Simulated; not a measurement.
# Atomic motion in the optical modes of InCo₃N

InCo₃N in the cubic space group Pm3̄m, a = 3.791 Å. The arrows show how the atoms move in one of the vibrations at the zone centre; half a period later all arrows turn round. Modes computed with PBEsol by linear response (a plane-wave cutoff of 420 eV and 12 × 12 × 12 k-points), at the computed lattice constants.

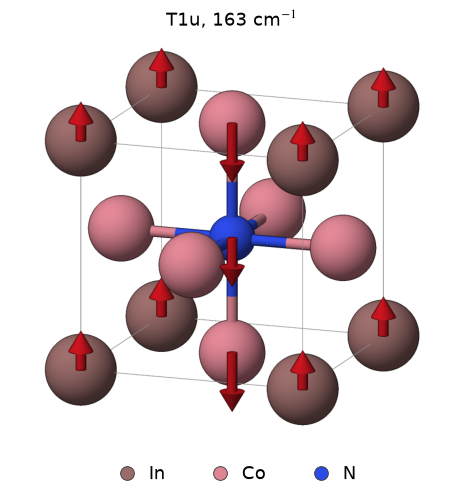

The T1u mode at 163 cm⁻¹ is threefold, so the motion can also point elsewhere; in it Co has 50 % of the kinetic energy.

Whether InCo₃N takes this structure at room conditions isn't tested here. The run is spin-polarised and ferromagnetic; other magnetic orders weren't compared here.

Run time: 4.4 min on 4 threads of Arm Neoverse V1, shared host (DFPT phonons, PBEsol, spin-polarised, InCo3N, 5 atoms, k-mesh 12×12×12, cutoff 420 eV).
